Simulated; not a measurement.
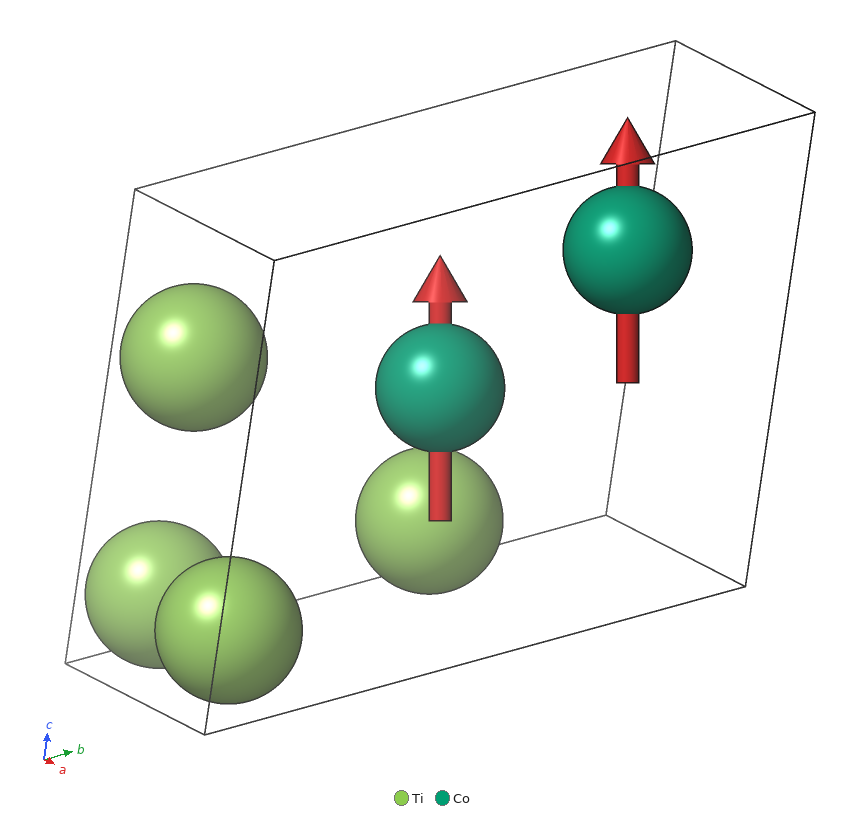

Crystal structure, spheres-only style, seen slightly off an axis. The simulation cell is outlined; an atom on or near a face, edge or corner is repeated at each equivalent position. Arrows are the site magnetic moments above 0.25 μB; longer means larger, and red and blue are up and down (without spin-orbit coupling the axis itself is arbitrary).

This is the state reached for Ti2Co. Run with an electronic-structure code, DFT PBEsol, scalar-relativistic, plane waves, PAW and these settings: an energy cutoff of 420 eV, a 10×10×10 sampling of the Brillouin zone, Gaussian smearing of 0.2 eV, collinear spins.

### What do the arrows say about the order?

Ferromagnetic (within this cell). Site moments: 2 Co +0.5 μB. The net spin moment of the whole cell is 1.0 μB.

The starting point was a structure as deposited in the Crystallography Open Database. It was relaxed with DFT PBEsol, scalar-relativistic, plane waves, PAW under a constraint or pressure on the cell, so some stress remains.

At this level of theory the run's own cell isn't at rest (compressed, at 15 GPa), so its distances can differ from those at equilibrium, the more so the softer the solid, and its magnetic state may change on relaxation.

A run of the PBEsol cell relaxation behind this (6 atoms in its input) took 1.7 min of wall time on 2 threads of Arm Neoverse V2, with a peak memory of 0.61 GiB. Launch command: `dft run input.yaml --threads 2 --pin off --max-ram 6144MiB --backend cpu --events-out ev --progress --plain --runs-dir out`. The host was shared with other jobs. The program was a development build.
